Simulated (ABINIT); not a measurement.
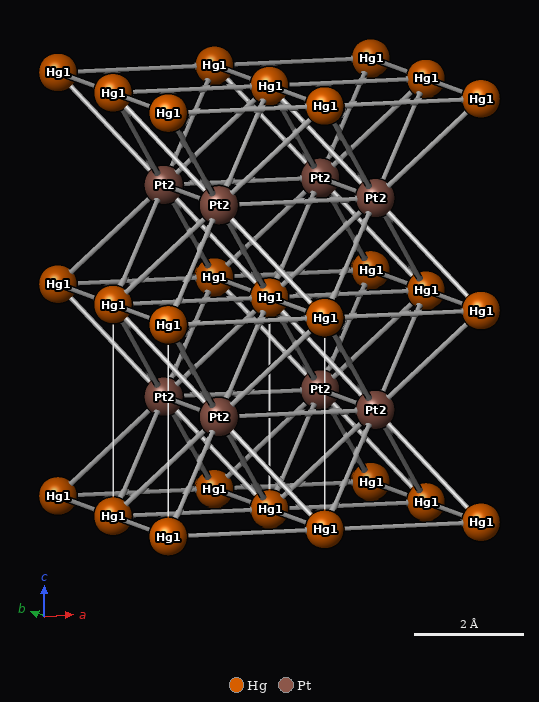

**Figure 1.** The structure as given in the input (ball-and-stick view of the cell of the calculation, repeated 2 × 2 × 2, seen slightly off an axis; atoms are numbered from 1 in the order of the input). An atom can appear more than once, as a periodic image. Near neighbours in the periodic cell (some may lie outside the picture): Hg has 4 Hg at 3.05 Å and 8 Pt at 2.91 Å; Pt has 8 Hg at 2.91 Å and 4 Pt at 3.05 Å.

Run report: HgPt, positron calculation (part 1 of 2)

HgPt (P4/mmm, 2 atoms in the cell), computed with Kohn-Sham DFT of a periodic cell, PBEsol, JTH PAW PBE v2.0, no spin polarisation (ABINIT 10.8.3).

The structure derives from an entry of the Crystallography Open Database. The geometry was changed: volume scaled by 1.08.

**The program's output**
```
.Version 10.8.3 of ABINIT
 DATASET    1 : space group P4/m m m (#123); Bravais tP (primitive tetrag.)
================================================================================
 Values of the parameters that define the memory need for DATASET  1.
     intxc =       0    ionmov =       0      iscf =      17    lmnmax =      18
     lnmax =       6     mgfft =      30  mpssoang =       3    mqgrid =    3001
     natom =       2  nloc_mem =       2    nspden =       1   nspinor =       1
    nsppol =       1      nsym =      16    n1xccc =       1    ntypat =       2
    occopt =       3   xclevel =       2
       mpw =         768          nfft =       17280          nkpt =          30
 PAW method is used; the additional fine FFT grid is defined by:
   mgfftf=        40    nfftf =     36000
================================================================================
================================================================================

 DATASET    2 : space group P4/m m m (#123); Bravais tP (primitive tetrag.)
================================================================================
 Values of the parameters that define the memory need for DATASET  2.
     intxc =       0    ionmov =       0      iscf =      17    lmnmax =      18
     lnmax =       6     mgfft =      30  mpssoang =       3    mqgrid =    3001
     natom =       2  nloc_mem =       2    nspden =       1   nspinor =       1
    nsppol =       1      nsym =      16    n1xccc =       1    ntypat =       2
    occopt =       2   xclevel =       2
       mpw =         387          nfft =       17280          nkpt =           1
 PAW method is used; the additional fine FFT grid is defined by:
   mgfftf=        40    nfftf =     36000
================================================================================
================================================================================

--------------------------------------------------------------------------------
------------- Echo of variables that govern the present computation ------------
--------------------------------------------------------------------------------
 -outvars: echo values of preprocessed input variables --------
            acell      1.0000000000E+00  1.0000000000E+00  1.0000000000E+00 Bohr
              amu      2.00590000E+02  1.95080000E+02
          chkprim           0
      chksymtnons           0
             ecut      1.60000000E+01 Hartree
           getden1          0
           getden2          1
              ixc     -116133
      ixcpositron1          1
      ixcpositron2         11
           jdtset        1    2
           kptopt1          1
           kptopt2          0
         kptrlatt        6    0    0      0    6    0      0    0    5
          kptrlen1     3.45616144E+01
          kptrlen2     3.00000000E+01
            natom           2
            nband1         15
            nband2          1
           ndtset           2
            ngfft          24      24      30
          ngfftdg          30      30      40
             nkpt1         30
             nkpt2          1
            nline1          4
            nline2         10
           nnsclo1          0
           nnsclo2          2
            nstep          80
             nsym          16
           ntypat           2
           occopt1          3
           occopt2          2
        optforces1          2
        optforces2          0
        optstress1          1
        optstress2          0
        pawecutdg      3.20000000E+01 Hartree
         positron1          0
         positron2          1
           prtden1          1
           prtden2          0
        prtebands           0
           prteig           0
            prtwf           0
            rprim      5.7602690738E+00  0.0000000000E+00  0.0000000000E+00
                       0.0000000000E+00  5.7602690738E+00  0.0000000000E+00
                       0.0000000000E+00  0.0000000000E+00  7.4160313724E+00
           shiftk1     0.00000000E+00  0.00000000E+00  0.00000000E+00
           shiftk2     5.00000000E-01  5.00000000E-01  5.00000000E-01
          spgroup         123
           toldfe1     0.00000000E+00 Hartree
           toldfe2     1.00000000E-07 Hartree
           tolsym      1.00000000E-06
           tolvrs1     1.00000000E-10
           tolvrs2     0.00000000E+00
           tsmear1     3.67493222E-03 Hartree
           tsmear2     1.00000000E-02 Hartree
            typat      1  2
           useylm           1
           xangst      0.0000000000E+00  0.0000000000E+00  0.0000000000E+00
                       1.5241015602E+00  1.5241015602E+00  1.9621973975E+00
            xcart      0.0000000000E+00  0.0000000000E+00  0.0000000000E+00
                       2.8801345369E+00  2.8801345369E+00  3.7080156862E+00
             xred      0.0000000000E+00  0.0000000000E+00  0.0000000000E+00
                       5.0000000000E-01  5.0000000000E-01  5.0000000000E-01
            znucl       80.00000   78.00000

================================================================================

 chkinp: Checking input parameters for consistency, jdtset=   1.

 chkinp: Checking input parameters for consistency, jdtset=   2.

================================================================================
== DATASET  1 ==================================================================

--- !DatasetInfo
iteration_state: {dtset: 1, }
dimensions: {natom: 2, nkpt: 30, mband: 15, nsppol: 1, nspinor: 1, nspden: 1, mpw: 768, }
cutoff_energies: {ecut:  16.0, pawecutdg:  32.0, }
electrons: {nelect:   2.20000000E+01, charge:   0.00000000E+00, occopt:   3.00000000E+00, tsmear:   3.67493222E-03, }
meta: {optdriver: 0, ionmov: 0, optcell: 0, iscf: 17, paral_kgb: 0, }
...

 Real(R)+Recip(G) space primitive vectors, cartesian coordinates (Bohr,Bohr^-1):
 R(1)=  5.7602691  0.0000000  0.0000000  G(1)=  0.1736030  0.0000000  0.0000000
 R(2)=  0.0000000  5.7602691  0.0000000  G(2)=  0.0000000  0.1736030  0.0000000
 R(3)=  0.0000000  0.0000000  7.4160314  G(3)=  0.0000000  0.0000000  0.1348430
 Unit cell volume ucvol=  2.4606911E+02 bohr^3
 Angles (23,13,12)=  9.00000000E+01  9.00000000E+01  9.00000000E+01 degrees

 Coarse grid specifications (used for wave-functions):

 getcut: wavevector=  0.0000  0.0000  0.0000  ngfft=  24  24  30
         ecut(hartree)=     16.000   => boxcut(ratio)=   2.24659

 getcut : COMMENT -
  Note that boxcut > 2.2 ; recall that boxcut=Gcut(box)/Gcut(sphere) = 2
  is sufficient for exact treatment of convolution.
  Such a large boxcut is a waste : you could raise ecut
  e.g. ecut=   20.188737 Hartrees makes boxcut=2

 Fine grid specifications (used for densities):

 getcut: wavevector=  0.0000  0.0000  0.0000  ngfft=  30  30  40
         ecut(hartree)=     32.000   => boxcut(ratio)=   2.04521

--- Pseudopotential description ------------------------------------------------
- pspini: atom type   1  psp file is ./Hg.GGA_PBE-JTH.xml
 Pseudopotential format is: paw10
 basis_size (lnmax)=  6 (lmn_size= 18), orbitals=   0   0   1   1   2   2
 Spheres core radius: rc_sph= 2.40020299
 Shapefunction is SIN type: shapef(r)=[sin(pi*r/rshp)/(pi*r/rshp)]**2
 Radius for shape functions =  2.25617906
 Compensation charge density is not taken into account in XC energy/potential

- pspini: atom type   2  psp file is ./Pt.GGA_PBE-JTH.xml
 Pseudopotential format is: paw10
 basis_size (lnmax)=  6 (lmn_size= 18), orbitals=   0   0   1   1   2   2
 Spheres core radius: rc_sph= 2.51621648
 Shapefunction is SIN type: shapef(r)=[sin(pi*r/rshp)/(pi*r/rshp)]**2
 Radius for shape functions =  2.25451594
 Compensation charge density is not taken into account in XC energy/potential

   1.64263659E+03                                ecore*ucvol(ha*bohr**3)
--------------------------------------------------------------------------------

================================================================================

--- !BeginCycle
iteration_state: {dtset: 1, }
solver: {iscf: 17, nstep: 80, nline: 4, wfoptalg: 10, }
tolerances: {tolvrs: 1.00E-10, }
...

     iter   Etot(hartree)      deltaE(h)  residm     nres2
 ETOT  1  -69.111590166195    -6.911E+01 1.636E-01 9.881E+00
 ETOT  2  -69.405122039342    -2.935E-01 2.060E-02 9.531E+00
 ETOT  3  -69.330252429481     7.487E-02 4.036E-03 2.769E+00
 ETOT  4  -69.335927301773    -5.675E-03 4.199E-03 1.714E+00
 ETOT  5  -69.336954833115    -1.028E-03 1.114E-02 2.274E+00
 ETOT  6  -69.329763158848     7.192E-03 6.359E-03 5.006E+00
 ETOT  7  -69.333351797904    -3.589E-03 3.748E-03 5.557E+00
 ETOT  8  -69.333420393943    -6.860E-05 9.639E-04 5.750E+00
 ETOT  9  -69.333322335909     9.806E-05 4.215E-04 5.797E+00
 ETOT 10  -69.331801637269     1.521E-03 5.313E-04 7.299E+00
 ETOT 11  -69.324872275158     6.929E-03 2.530E-04 8.673E+00
 ETOT 12  -69.321079884526     3.792E-03 3.257E-03 2.416E-01
 ETOT 13  -69.323826938643    -2.747E-03 2.494E-04 1.680E-01
 ETOT 14  -69.329052573273    -5.226E-03 4.062E-04 1.029E+00
 ETOT 15  -69.325136539784     3.916E-03 1.579E-03 3.003E-01
 ETOT 16  -69.323684858416     1.452E-03 3.342E-04 4.087E-02
 ETOT 17  -69.323734897243    -5.004E-05 1.689E-04 1.324E-02
 ETOT 18  -69.323809909478    -7.501E-05 4.292E-04 1.768E-02
 ETOT 19  -69.324302389824    -4.925E-04 2.282E-04 1.032E-01
 ETOT 20  -69.324648527300    -3.461E-04 3.787E-04 1.834E-01
 ETOT 21  -69.324164492735     4.840E-04 3.911E-04 8.996E-02
 ETOT 22  -69.323683233876     4.813E-04 2.532E-04 1.122E-02
 ETOT 23  -69.323772551964    -8.932E-05 2.988E-04 4.422E-04
 ETOT 24  -69.323783222497    -1.067E-05 3.047E-04 5.868E-04
 ETOT 25  -69.323783302790    -8.029E-08 2.394E-04 3.594E-04
 ETOT 26  -69.323782351280     9.515E-07 2.424E-04 1.069E-04
 ETOT 27  -69.323782466838    -1.156E-07 1.919E-04 3.311E-06
 ETOT 28  -69.323782529346    -6.251E-08 1.837E-04 4.022E-06
 ETOT 29  -69.323782554058    -2.471E-08 1.447E-04 3.826E-06
 ETOT 30  -69.323782554362    -3.045E-10 1.322E-04 2.057E-06
 ETOT 31  -69.323782546126     8.237E-09 1.024E-04 1.047E-07
 ETOT 32  -69.323782547775    -1.649E-09 9.234E-05 1.404E-08
 ETOT 33  -69.323782547801    -2.638E-11 6.990E-05 2.681E-09
 ETOT 34  -69.323782547789     1.182E-11 6.319E-05 4.259E-10
 ETOT 35  -69.323782547807    -1.803E-11 4.681E-05 2.331E-09
 ETOT 36  -69.323782547804     2.984E-12 4.279E-05 1.626E-09
 ETOT 37  -69.323782547800     4.448E-12 3.086E-05 4.544E-10
 ETOT 38  -69.323782547799     8.242E-13 2.881E-05 5.489E-11

 At SCF step   38       nres2   =  5.49E-11 < tolvrs=  1.00E-10 =>converged.

 Cartesian components of stress tensor (hartree/bohr^3)
  sigma(1 1)=  3.08569646E-04  sigma(3 2)=  0.00000000E+00
  sigma(2 2)=  3.08569646E-04  sigma(3 1)=  0.00000000E+00
  sigma(3 3)=  2.62527773E-04  sigma(2 1)=  0.00000000E+00

--- !ResultsGS
iteration_state: {dtset: 1, }
comment   : Summary of ground state results
lattice_vectors:
- [  5.7602691,   0.0000000,   0.0000000, ]
- [  0.0000000,   5.7602691,   0.0000000, ]
- [  0.0000000,   0.0000000,   7.4160314, ]
lattice_lengths: [   5.76027,    5.76027,    7.41603, ]
lattice_angles: [ 90.000,  90.000,  90.000, ] # degrees, (23, 13, 12)
lattice_volume:   2.4606911E+02
convergence: {deltae:  8.242E-13, res2:  5.489E-11, residm:  2.881E-05, diffor: null, }
etotal    :  -6.93237825E+01
entropy   :   0.00000000E+00
fermie    :   2.51285403E-01
cartesian_stress_tensor: # hartree/bohr^3
- [  3.08569646E-04,   0.00000000E+00,   0.00000000E+00, ]
- [  0.00000000E+00,   3.08569646E-04,   0.00000000E+00, ]
- [  0.00000000E+00,   0.00000000E+00,   2.62527773E-04, ]
pressure_GPa:  -8.6269E+00
xred      :
- [  0.0000E+00,   0.0000E+00,   0.0000E+00, Hg]
- [  5.0000E-01,   5.0000E-01,   5.0000E-01, Pt]
cartesian_forces: # hartree/bohr
- [ -0.00000000E+00,  -0.00000000E+00,  -0.00000000E+00, ]
- [ -0.00000000E+00,  -0.00000000E+00,  -0.00000000E+00, ]
force_length_stats: {min:   0.00000000E+00, max:   0.00000000E+00, mean:   0.00000000E+00, }
...

 Integrated electronic density in atomic spheres:
 ------------------------------------------------
 Atom  Sphere_radius  Integrated_density
    1        2.40020          9.93711970
    2        2.51622          8.45289223

================================================================================

 ----iterations are completed or convergence reached----
```

The ABINIT run behind this (2 atoms in its input) took 16 s of wall time on one thread of AMD EPYC 9R45 (Zen 5). Command: `abinit run.abi > log 2>&1`. The host was shared, so the time is rough.
